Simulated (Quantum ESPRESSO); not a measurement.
**Bands by layer and vacuum level of trilayer T-ZrS2**

Aim: the bands that angle-resolved photoemission would see on trilayer T-ZrS2, and the vacuum level.

Main program and level: Quantum ESPRESSO 7.5; DFT, PBEsol, plane waves, ultrasoft GBRV pseudopotentials, scalar-relativistic, in the first sound run; inputs show where later runs differ.

## 1. Set-up

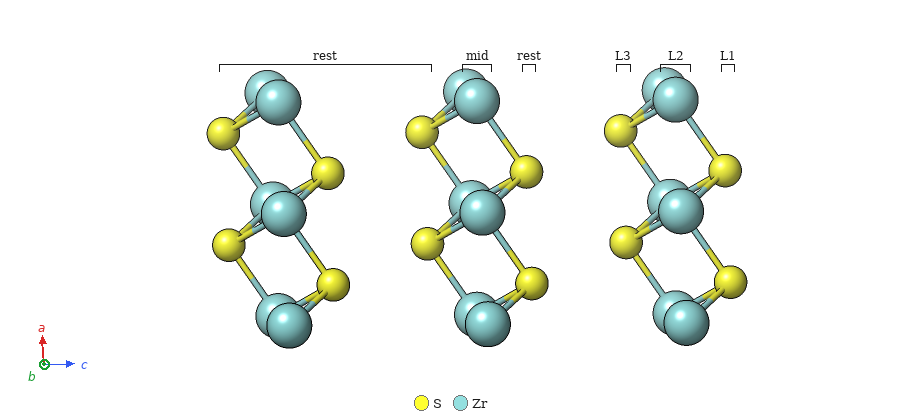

The starting structure, seen from the side, with the c axis across the page (sulfur yellow, zirconium light teal). 2×1×1 cells are drawn. Some periodic images of atoms are drawn too.

The cell holds 9 atoms: 6 S and 3 Zr. Its edges and angles: a = 3.630 Å, b = 3.630 Å, c = 29.616 Å, α = 90.0°, β = 90.0°, γ = 120.0°. It derives from ZrS2. How the cell was made: sheets cut from a layered crystal; 3 sheets. Regions: L1, 1 atom (1 S); L2, 1 atom (1 Zr); L3, 1 atom (1 S); mid, 1 atom (1 Zr); rest, 5 atoms (4 S and 1 Zr). Vacuum lies along c.

Structure file:

```cif
data_structure
_symmetry_space_group_name_H-M 'P 1'
_symmetry_Int_Tables_number 1
_cell_length_a 3.6300
_cell_length_b 3.6300
_cell_length_c 29.6156
_cell_angle_alpha 90.000
_cell_angle_beta 90.000
_cell_angle_gamma 120.000
_cell_volume 337.96
loop_
_atom_site_label
_atom_site_type_symbol
_atom_site_fract_x
_atom_site_fract_y
_atom_site_fract_z
_atom_site_occupancy
S1 S 0.33333 0.66667 0.74676 1
Zr2 Zr 0.00000 0.00000 0.69753 1
S3 S 0.66667 0.33333 0.64831 1
S4 S 0.33333 0.66667 0.54922 1
Zr5 Zr 0.00000 0.00000 0.50000 1
S6 S 0.66667 0.33333 0.45078 1
S7 S 0.33333 0.66667 0.35169 1
Zr8 Zr 0.00000 0.00000 0.30247 1
S9 S 0.66667 0.33333 0.25324 1
```

## 2. Relaxing the atoms

The cut or typed positions aren't at rest, and spectra shift with geometry, so the relaxation comes first. A dispersion term is on, which sets the spacing of the sheets.

Contents of relax.in:

```
&control
  calculation = 'relax'
  prefix = 'pes'
  outdir = './tmp'
  pseudo_dir = './pp'
  tprnfor = .true.
  nstep = 45
  forc_conv_thr = 0.00117
/
&system
  ibrav = 0
  nat = 9
  ntyp = 2
  ecutwfc = 40.0
  ecutrho = 200.0
  occupations = 'smearing'
  nbnd = 45
  smearing = 'fd'
  degauss = 0.00147
  vdw_corr = 'dft-d3'
  dftd3_version = 4
/
&electrons
  conv_thr = 5.4e-08
  mixing_beta = 0.3
  electron_maxstep = 120
  mixing_mode = 'local-TF'
/
&ions
/
ATOMIC_SPECIES
S 32.0600 s_pbesol_v1.4.uspp.F.UPF
Zr 91.2240 zr_pbesol_v1.uspp.F.UPF
CELL_PARAMETERS angstrom
 3.629999041 0.000000000 0.000000000
 -1.814999520 3.143671385 0.000000000
 0.000000000 0.000000000 29.615640000
ATOMIC_POSITIONS crystal
S 0.333333333 0.666666667 0.746755431
Zr 0.000000000 0.000000000 0.697530764
S 0.666666667 0.333333333 0.648306098
S 0.333333333 0.666666667 0.549224666
Zr 0.000000000 0.000000000 0.500000000
S 0.666666667 0.333333333 0.450775334
S 0.333333333 0.666666667 0.351693902
Zr 0.000000000 0.000000000 0.302469236
S 0.666666667 0.333333333 0.253244569
K_POINTS automatic
6 6 1 0 0 0
```

Command:

```console
OMP_NUM_THREADS=1 mpirun -n 4 pw.x -nk 4 -in relax.in > relax.out
```

Log:

```text
Program PWSCF v.7.5 starts

     This program is part of the open-source Quantum ESPRESSO suite
     for quantum simulation of materials; please cite
         "P. Giannozzi et al., J. Phys.:Condens. Matter 21 395502 (2009);
         "P. Giannozzi et al., J. Phys.:Condens. Matter 29 465901 (2017);
         "P. Giannozzi et al., J. Chem. Phys. 152 154105 (2020);
          URL
     in publications or presentations arising from this work. More details at

     Parallel version (MPI & OpenMP), running on       4 processor cores
     Number of MPI processes:                 4
     Threads/MPI process:                     1

     MPI processes distributed on     1 nodes
     279045 MiB available memory on the printing compute node when the environment starts

     Current dimensions of program PWSCF are:
     Max number of different atomic species (ntypx) = 10
     Max number of k-points (npk) =  40000
     Max angular momentum in pseudopotentials (lmaxx) =  4
     Message from routine setup:
     using ibrav=0 with symmetry is DISCOURAGED, use correct ibrav instead

     K-points division:     npool     =       4
     Subspace diagonalization in iterative solution of the eigenvalue problem:
     a serial algorithm will be used

     G-vector sticks info
     --------------------
     sticks:   dense  smooth     PW     G-vecs:    dense   smooth      PW
     Sum         649     511    151               109115    77895   12801

     Using Slab Decomposition

     bravais-lattice index     =            0
     lattice parameter (alat)  =       6.8597  a.u.
     unit-cell volume          =    2280.6644 (a.u.)^3
     number of atoms/cell      =            9
     number of atomic types    =            2
     number of electrons       =        72.00
     number of Kohn-Sham states=           45
     kinetic-energy cutoff     =      40.0000  Ry
     charge density cutoff     =     200.0000  Ry
     scf convergence threshold =      5.4E-08
     mixing beta               =       0.3000
     number of iterations used =            8  local-TF  mixing
     energy convergence thresh.=      1.0E-04
     force convergence thresh. =      1.2E-03
     Exchange-correlation= SLA  PW   PSX  PSC
                           (   1   4  10   8   0   0   0)
     nstep                     =           45

     celldm(1)=   6.859704  celldm(2)=   0.000000  celldm(3)=   0.000000
     celldm(4)=   0.000000  celldm(5)=   0.000000  celldm(6)=   0.000000

     crystal axes: (cart. coord. in units of alat)
               a(1) = (   1.000000   0.000000   0.000000 )
               a(2) = (  -0.500000   0.866025   0.000000 )
               a(3) = (   0.000000   0.000000   8.158581 )

     reciprocal axes: (cart. coord. in units 2 pi/alat)
               b(1) = (  1.000000  0.577350 -0.000000 )
               b(2) = (  0.000000  1.154701  0.000000 )
               b(3) = (  0.000000 -0.000000  0.122570 )

     PseudoPot. # 1 for S  read from file:
     ./pp/s_pbesol_v1.4.uspp.F.UPF
     Pseudo is Ultrasoft + core correction, Zval =  6.0
     Generated by new atomic code, or converted to UPF format
     Using radial grid of  907 points,  6 beta functions with:
                l(1) =   0
                l(2) =   0
                l(3) =   1
                l(4) =   1
                l(5) =   2
                l(6) =   2
     Q(r) pseudized with  8 coefficients,  rinner =    1.300   1.300   1.300
                                                       1.300   1.300

     PseudoPot. # 2 for Zr read from file:
     ./pp/zr_pbesol_v1.uspp.F.UPF
     Pseudo is Ultrasoft + core correction, Zval = 12.0
     Generated by new atomic code, or converted to UPF format
     Using radial grid of  887 points,  6 beta functions with:
                l(1) =   0
                l(2) =   0
                l(3) =   1
                l(4) =   1
                l(5) =   2
                l(6) =   2
     Q(r) pseudized with  6 coefficients,  rinner =    1.200   1.200   1.200
                                                       1.200   1.200

     atomic species   valence    mass     pseudopotential
     S                 6.00    32.06000     S ( 1.00)
     Zr               12.00    91.22400     Zr( 1.00)

     12 Sym. Ops., with inversion, found

   Cartesian axes

     site n.     atom                  positions (alat units)
         1        S      tau(   1) = (  -0.0000000   0.5773503   6.0924644  )
         2        Zr     tau(   2) = (   0.0000000   0.0000000   5.6908610  )
         3        S      tau(   3) = (   0.5000000   0.2886751   5.2892576  )
         4        S      tau(   4) = (  -0.0000000   0.5773503   4.4808937  )
         5        Zr     tau(   5) = (   0.0000000   0.0000000   4.0792903  )
         6        S      tau(   6) = (   0.5000000   0.2886751   3.6776869  )
         7        S      tau(   7) = (  -0.0000000   0.5773503   2.8693231  )
         8        Zr     tau(   8) = (   0.0000000   0.0000000   2.4677197  )
         9        S      tau(   9) = (   0.5000000   0.2886751   2.0661162  )

     --------------------------------------------
     DFT-D3 Dispersion Correction (3-body terms):
     --------------------------------------------
       Reference C6 values for interpolation:

         atom   Coordination number   C6
         S          0.000           268.01
         S          0.995           261.99
         S          1.990           251.62
         Zr         0.000          3645.44
         Zr         1.935          1137.36
         Zr         3.911           917.38

       Values used:

         atom   Coordination number  R0_AB[au]  C6      C8
         S          3.170            3.128    251.62  12327.26
         Zr         9.532            3.836    917.38 152111.45
         S          3.246            3.128    251.62  12327.25
         S          3.247            3.128    251.62  12327.25
         Zr         9.556            3.836    917.38 152111.45
         S          3.247            3.128    251.62  12327.25
         S          3.246            3.128    251.62  12327.25
         Zr         9.532            3.836    917.38 152111.45
         S          3.170            3.128    251.62  12327.26

         Molecular C6 ( Ry / a.u.^6 ) =     34456.87

     number of k points=     7  Fermi-Dirac smearing, width (Ry)=  0.0015
                       cart. coord. in units 2pi/alat
        k(    1) = (   0.0000000   0.0000000   0.0000000), wk =   0.0555556
        k(    2) = (   0.0000000   0.1924501   0.0000000), wk =   0.3333333
        k(    3) = (   0.0000000   0.3849002   0.0000000), wk =   0.3333333
[...]
xc contribution           =    -103.24936124 Ry
     ewald contribution        =    1096.69902478 Ry
     DFT-D3 Dispersion         =      -0.17770357 Ry

     convergence has been achieved in  14 iterations

[...]
Forces acting on atoms (cartesian axes, Ry/au):

[...]
Total force =     0.012428     Total SCF correction =     0.000037
     Energy error            =      2.1E-04 Ry
     Gradient error          =      7.1E-03 Ry/Bohr

     number of scf cycles    =   9
     number of bfgs steps    =   8

     energy             old  =    -442.6731370112 Ry
     energy             new  =    -442.6733479832 Ry

     CASE: energy            _new < energy            _old

     new trust radius        =       0.0491967071 bohr
     new conv_thr            =       0.0000000011 Ry

ATOMIC_POSITIONS (crystal)
[...]
S                0.6666666670        0.3333333330        0.4513702846
S                0.3333333330        0.6666666670        0.3530702886
Zr              -0.0000000000        0.0000000000        0.3046903166
S                0.6666666670        0.3333333330        0.2563083952

     XML data file
     NEW-OLD atomic charge density approx. for the potential

[...]
per-process dynamical memory:   145.3 Mb

     Self-consistent Calculation

[...]
total energy              =    -442.67367528 Ry
[...]
iteration #  9     ecut=    40.00 Ry     beta= 0.30
     Davidson diagonalization with overlap
     ethr =  6.67E-11,  avg # of iterations =  3.1

[...]
total cpu time spent up to now is      287.8 secs

     total energy              =    -442.67367527 Ry
     estimated scf accuracy    <       0.00000006 Ry

     iteration # 10     ecut=    40.00 Ry     beta= 0.30
     Davidson diagonalization with overlap
     ethr =  6.67E-11,  avg # of iterations =  2.9

     negative rho (up, down):  1.909E-01 0.000E+00

     total cpu time spent up to now is      289.8 secs

     total energy              =    -442.67367528 Ry
     estimated scf accuracy    <          9.9E-09 Ry

     iteration # 11     ecut=    40.00 Ry     beta= 0.30
     Davidson diagonalization with overlap
     ethr =  1.37E-11,  avg # of iterations =  2.6

     negative rho (up, down):  1.909E-01 0.000E+00

     total cpu time spent up to now is      291.9 secs

     total energy              =    -442.67367526 Ry
     estimated scf accuracy    <       0.00000002 Ry

     iteration # 12     ecut=    40.00 Ry     beta= 0.30
     Davidson diagonalization with overlap
     ethr =  1.37E-11,  avg # of iterations =  2.0

     negative rho (up, down):  1.909E-01 0.000E+00

     total cpu time spent up to now is      293.8 secs

     total energy              =    -442.67367526 Ry
     estimated scf accuracy    <          8.6E-09 Ry

     iteration # 13     ecut=    40.00 Ry     beta= 0.30
     Davidson diagonalization with overlap
     ethr =  1.20E-11,  avg # of iterations =  2.1

     negative rho (up, down):  1.909E-01 0.000E+00

     total cpu time spent up to now is      295.7 secs

     total energy              =    -442.67367526 Ry
     estimated scf accuracy    <          1.7E-09 Ry

     iteration # 14     ecut=    40.00 Ry     beta= 0.30
     Davidson diagonalization with overlap
     ethr =  2.39E-12,  avg # of iterations =  4.0

     negative rho (up, down):  1.909E-01 0.000E+00

     total cpu time spent up to now is      297.8 secs

     total energy              =    -442.67367526 Ry
     estimated scf accuracy    <          1.9E-09 Ry

     iteration # 15     ecut=    40.00 Ry     beta= 0.30
     Davidson diagonalization with overlap
     ethr =  2.39E-12,  avg # of iterations =  1.0

     negative rho (up, down):  1.909E-01 0.000E+00

     total cpu time spent up to now is      299.6 secs

     total energy              =    -442.67367526 Ry
     estimated scf accuracy    <          2.3E-09 Ry

     iteration # 16     ecut=    40.00 Ry     beta= 0.30
     Davidson diagonalization with overlap
     ethr =  2.39E-12,  avg # of iterations =  2.3

     negative rho (up, down):  1.909E-01 0.000E+00

     total cpu time spent up to now is      301.1 secs

     End of self-consistent calculation

          k = 0.0000 0.0000 0.0000 (  9593 PWs)   bands (ev):

[...]
3.2915   3.2915   4.1583   4.3392   4.4597

          k = 0.0000 0.1925 0.0000 (  9702 PWs)   bands (ev):

[...]
4.0613   4.0626   4.4816   4.6882   4.9077

          k = 0.0000 0.3849 0.0000 (  9776 PWs)   bands (ev):

[...]
4.8403   4.8694   5.0500   5.1681   5.2971

          k = 0.0000-0.5774 0.0000 (  9762 PWs)   bands (ev):

[...]
5.1127   5.1165   5.4288   5.4296   5.4351

          k = 0.1667 0.2887 0.0000 (  9741 PWs)   bands (ev):

[...]
4.0507   4.1709   5.1839   5.2645   5.3220

          k = 0.1667 0.4811 0.0000 (  9765 PWs)   bands (ev):

[...]
-9.5715  -9.5354  -2.4221  -2.3546  -2.3184  -1.8212  -1.6542  -1.5065
    -0.8484  -0.7789  -0.7559  -0.6323  -0.4603  -0.3577  -0.2933  -0.2090
    -0.1242   0.3532   0.5159   0.6601   3.3966   3.5108   3.6044   4.6384
     4.7450   4.8517   5.2462   5.2576   5.2700

          k = 0.3333 0.5774 0.0000 (  9735 PWs)   bands (ev):

   -47.0036 -46.9933 -46.9933 -25.1887 -25.1887 -25.1815 -25.1815 -25.1813
   -25.1813 -25.0777 -25.0702 -25.0702  -9.6757  -9.6757  -9.6678  -9.6678
    -9.6299  -9.6299  -1.8786  -1.8786  -1.8079  -1.8079  -1.7620  -1.7079
    -1.7079  -1.6069  -1.4407  -0.3397  -0.3397  -0.2212  -0.2212  -0.2193
    -0.1125  -0.1125   0.0411   0.2513   3.9730   4.0184   4.0694   4.6991
     4.6991   4.8487   4.8487   4.9766   4.9766

     the Fermi energy is     2.1245 ev

!    total energy              =    -442.67367526 Ry
     estimated scf accuracy    <          5.5E-11 Ry
     smearing contrib. (-TS)   =      -0.00000000 Ry
     internal energy E=F+TS    =    -442.67367526 Ry

     The total energy is F=E-TS. E is the sum of the following terms:
     one-electron contribution =   -2919.94876844 Ry
     hartree contribution      =    1470.67901891 Ry
     xc contribution           =    -103.26048398 Ry
     ewald contribution        =    1110.03481398 Ry
     DFT-D3 Dispersion         =      -0.17825573 Ry

     convergence has been achieved in  16 iterations

     negative rho (up, down):  1.909E-01 0.000E+00

     Forces acting on atoms (cartesian axes, Ry/au):

[...]
atom    2 type  2   force =     0.00000000   -0.00000000   -0.00185735
     atom    3 type  1   force =     0.00000000    0.00000000   -0.00815055
     atom    4 type  1   force =     0.00000000    0.00000000    0.00426081
     atom    5 type  2   force =     0.00000000   -0.00000000    0.00000000
     atom    6 type  1   force =     0.00000000    0.00000000   -0.00426081
     atom    7 type  1   force =     0.00000000    0.00000000    0.00815055
     atom    8 type  2   force =     0.00000000    0.00000000    0.00185735
     atom    9 type  1   force =     0.00000000   -0.00000000   -0.00471675

     Total force =     0.014851     Total SCF correction =     0.000021
     Energy error            =      3.3E-04 Ry
     Gradient error          =      8.2E-03 Ry/Bohr

     number of scf cycles    =  10
     number of bfgs steps    =   9

     energy             old  =    -442.6733479832 Ry
     energy             new  =    -442.6736752621 Ry

     CASE: energy            _new < energy            _old

     new trust radius        =       0.0737950606 bohr
     new conv_thr            =       0.0000000018 Ry

ATOMIC_POSITIONS (crystal)
S                0.3333333330        0.6666666670        0.7423730223
Zr              -0.0000000000       -0.0000000000        0.6940909365
S                0.6666666670        0.3333333330        0.6458072732
S                0.3333333330        0.6666666670        0.548
```

It took 8.5 min on 4 MPI ranks of Intel Xeon Platinum 8488C (Sapphire Rapids), shared host.

Step by step:

| step | energy less that of the first step (eV) | largest force (eV/Å) |
| --- | --- | --- |
| 1 | 0.0000 | 0.1643 |
| 2 | -0.0016 | 0.1387 |
| 3 | -0.0029 | 0.1108 |
| 4 | -0.0043 | 0.0741 |
| 5 | -0.0055 | 0.0744 |
| 6 | -0.0062 | 0.1057 |
| 7 | -0.0072 | 0.1296 |
| 8 | -0.0089 | 0.1548 |
| 9 | -0.0118 | 0.1822 |
| 10 | -0.0162 | 0.2096 |
| 11 | -0.0229 | 0.2318 |
| 12 | -0.0328 | 0.2539 |
| 13 | -0.0442 | 0.2458 |
| 14 | -0.0510 | 0.1865 |
| 15 | -0.0546 | 0.1262 |
| 16 | -0.0562 | 0.0884 |
| 17 | -0.0575 | 0.0269 |

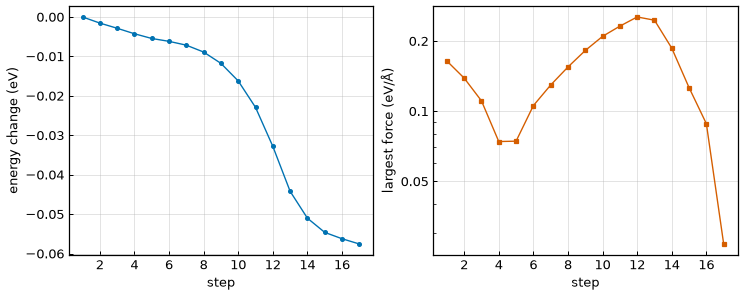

Energy and largest force along the relaxation.

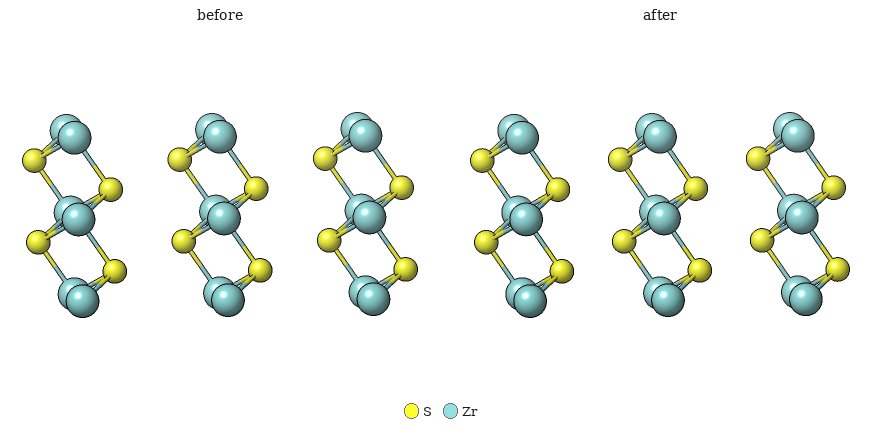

Before and after, at one scale.

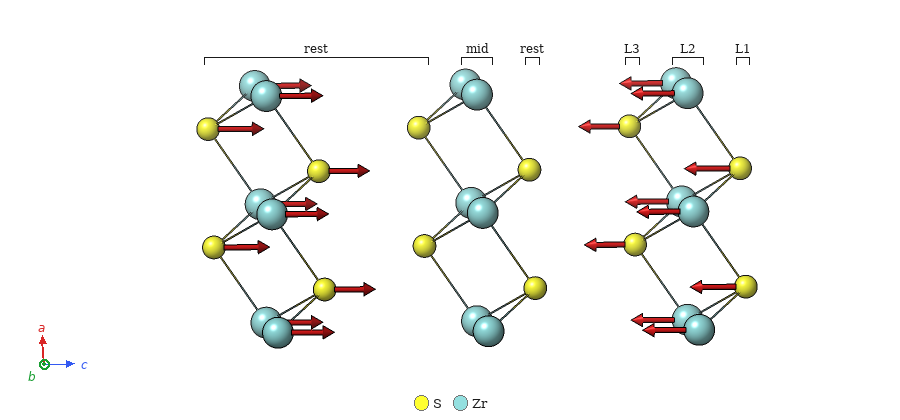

Displacements in the relaxation, exaggerated; the longest in the cell stands for 0.32 Å. 2×1×1 cells are drawn. Some periodic images of atoms are drawn too.

The atoms that moved most (Å):

| atom | dx | dy | dz | length |
| --- | --- | --- | --- | --- |
| S9 | 0.000 | 0.000 | 0.322 | 0.322 |
| S1 | 0.000 | 0.000 | -0.322 | 0.322 |
| Zr8 | 0.000 | 0.000 | 0.304 | 0.304 |
| Zr2 | 0.000 | 0.000 | -0.304 | 0.304 |
| S3 | 0.000 | 0.000 | -0.287 | 0.287 |
| S7 | 0.000 | 0.000 | 0.287 | 0.287 |
| S6 | 0.000 | 0.000 | 0.017 | 0.017 |
| S4 | 0.000 | 0.000 | -0.017 | 0.017 |

A gap read on the k-mesh alone can miss the band edges.

This step gave:

```yaml
free_energy: -6022.9235 eV
fermi_energy: 2.188 eV
gap_on_the_k_mesh: 0.8947 eV
```

The relaxation ends 6.4 meV an atom lower, with a largest force of 0.027 eV/Å.

(Continued in part 2 of 5.)

[Logs are printed without paths, hosts, clocks, repeated set-up lines and the standing remarks that a program may print on its own settings, such as how far it seeks lower states.]

[Hosts, paths, dates, database ids (printed as entryN), source tags and the programs' standing remarks are cut or masked in the printed files.]

[Maps of the electrostatic potential energy from the unnamed code leave out the sawtooth potential of an applied field or a dipole correction, so their vacuum need not be flat; work functions include it.]
